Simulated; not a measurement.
# CHAl (singlet): inputs that go wrong at scale of all distances = 1.283

2 inputs are run for CHAl (singlet) as typed; the log has to tell whether the result can be used and what must change.

Computed with an electronic-structure code, Gaussian basis. Level: the settings change from run to run.

15 further runs of the same task are left out: 1 for a known fault of the program, 11 that didn't finish, 3 set aside as unsound or not needed.

### 1 The geometry

The geometry derives from a PBE0/def2-TZVP stationary point (not a proven minimum). All distances are scaled together.

3 atoms, charge 0, spin multiplicity 1.

Atoms are counted from 1 here; the program's logs count them from 0.

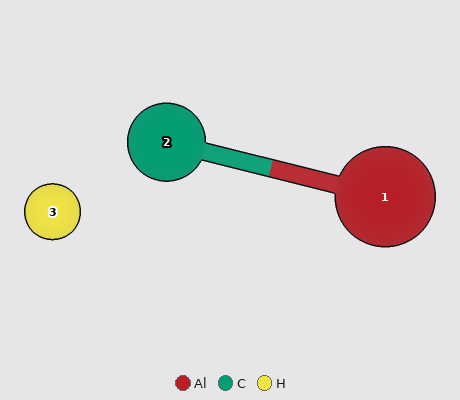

The geometry (aluminium red, carbon teal, hydrogen yellow); atoms are numbered from 1 in the order of the file.

### 2 Try 1

Input file in.yaml:

```yaml
crystal:
  periodic: [false, false, false]
  atoms:
    - {symbol: Al, position_ang: [0.000000, 0.043214, 0.796805]}
    - {symbol: C, position_ang: [0.000000, -0.160257, -1.568633]}
    - {symbol: H, position_ang: [0.000000, 0.752849, -2.637694]}
basis:
  gaussian: {orbitals: cc-pVDZ}
correlation: {active_space: {ras: {orbitals: [4, 0, 27], electrons: 28, max_holes: 2, max_particles: 2}, fixed_orbitals: true}}
output: {forces: true}
```

On the command line:

```
$ dft run in.yaml --threads 1 --pin off --events-out ev --progress --plain --max-ram 2393MiB
```

The log of the run:

```text
Functional definition: HF
  name "HF"
  cite "Fock, Z. Phys. 61, 126 (1930) doi:10.1007/BF01340294"
  parent pbe
  exchange = exact_x
  correlation = 0
359 factors; integrals over basis functions are off by at most 1.4e-3 eV
mean field evaluation 1: about -7620.7119 eV, gradient 1.6e1 eV
mean field evaluation 2: about -7620.7127 eV, gradient 1.6e1 eV
mean field evaluation 4: about -7622.2625 eV, gradient 2.2e0 eV
mean field evaluation 8: about -7622.3672 eV, gradient 2.2e-1 eV
mean field evaluation 16: about -7622.8783 eV, gradient 4.3e0 eV
mean field evaluation 32: about -7622.3687 eV, gradient 9.2e-4 eV
mean field evaluation 64: about -7622.2921 eV, gradient 2.5e0 eV
mean field evaluation 96: about -7622.3687 eV, gradient 1.2e-4 eV
mean field -7622.99980206 eV, -280.1400756709 hartree, gradient 2.0e-6 eV, S^2 0.000000; 9 other end points of the search recorded, 0 dependent functions left out
reference -7622.99980206 eV, -280.1400756709 hartree; 10, 10 occupied and 27, 27 virtual orbitals, 359 factors
Error: 28 electrons in 31 orbitals form no window around the highest filled level of the reference
```

Run time: 0.52 s. Hardware: 1 thread of Arm Neoverse V1, shared host.

**Diagnosis.** The run stopped with an error. The electron count of the restricted space is wrong. To mend it, count the correlated electrons again.

### 3 Try 2

Input file in.yaml:

```yaml
crystal:
  periodic: [false, false, false]
  atoms:
    - {symbol: Al, position_ang: [0.000000, 0.043214, 0.796805]}
    - {symbol: C, position_ang: [0.000000, -0.160257, -1.568633]}
    - {symbol: H, position_ang: [0.000000, 0.752849, -2.637694]}
basis:
  gaussian: {orbitals: def2-TZVPP}
magnetization: {spin_polarized: false}
correlation: {method: ccsdtq, electrons: all, diis_vectors: 4}
```

The command is unchanged.

The log of the run:

```text
Functional definition: HF
  name "HF"
  cite "Fock, Z. Phys. 61, 126 (1930) doi:10.1007/BF01340294"
  parent pbe
  exchange = exact_x
  correlation = 0
1028 factors; integrals over basis functions are off by at most 2.1e-7 eV
mean field evaluation 1: about -7620.5360 eV, gradient 1.9e1 eV
mean field evaluation 2: about -7620.5366 eV, gradient 1.9e1 eV
mean field evaluation 4: about -7622.5707 eV, gradient 2.8e0 eV
mean field evaluation 8: about -7622.7134 eV, gradient 3.1e-1 eV
mean field evaluation 16: about -7622.7706 eV, gradient 1.0e0 eV
mean field evaluation 32: about -7622.6747 eV, gradient 1.2e0 eV
mean field evaluation 64: about -7621.1730 eV, gradient 1.6e1 eV
mean field evaluation 96: about -7623.3370 eV, gradient 4.5e-2 eV
mean field evaluation 128: about -7622.7109 eV, gradient 6.5e-1 eV
mean field evaluation 160: about -7612.1806 eV, gradient 1.0e1 eV
mean field evaluation 192: about -7622.7164 eV, gradient 9.7e-4 eV
mean field evaluation 224: about -7602.5050 eV, gradient 2.5e1 eV
mean field evaluation 256: about -7601.7534 eV, gradient 1.5e1 eV
mean field evaluation 288: about -7623.3374 eV, gradient 7.4e-4 eV
mean field evaluation 320: about -7622.7161 eV, gradient 5.2e-2 eV
mean field -7623.33736620 eV, -280.1524809241 hartree, gradient 2.9e-6 eV, S^2 0.000000; 11 other end points of the search recorded, 0 dependent functions left out; unrestricted orbitals would lower it
determinant -7623.33736620 eV, -280.1524809241 hartree, with singles and doubles -7634.11256626 eV, -280.5484622226 hartree
determinant -7622.71640385 eV, -280.1296609786 hartree, with singles and doubles -7633.69058206 eV, -280.5329545894 hartree
determinant -7623.33736620 eV, -280.1524809241 hartree, with singles and doubles -7634.01288846 eV, -280.5447991313 hartree
determinant -7622.71640385 eV, -280.1296609786 hartree, with singles and doubles -7633.61445018 eV, -280.5301567945 hartree
unrestricted determinant -7624.50922606 eV, -280.1955459797 hartree, S^2 1.1167
reference -7623.33736620 eV, -280.1524809241 hartree; 10, 10 occupied and 77, 77 virtual orbitals, 1028 factors
Error: with its amplitudes the run needs 268.20 GiB of memory by its plan, which may be too low or too high, and 2.33 GiB are given
refused for memory
```

Run time: 24 s. Hardware: 1 thread of Arm Neoverse V1, shared host; peak memory 0.36 GiB.

What is wrong: The run was refused for memory. The method is too large for the memory allowed. Cure: freeze cores, shrink the basis or take a lower level.

### 4 Summary

| try | level | ended | cause | time |
| --- | --- | --- | --- | --- |
| 1 | CISD/cc-pVDZ | stopped by an error | the electron count of the restricted space is wrong | 0.52 s |
| 2 | CCSDTQ on RHF/def2-TZVPP | out of memory | the method is too large for the memory allowed | 24 s |

1 stopped by an error, 1 out of memory.
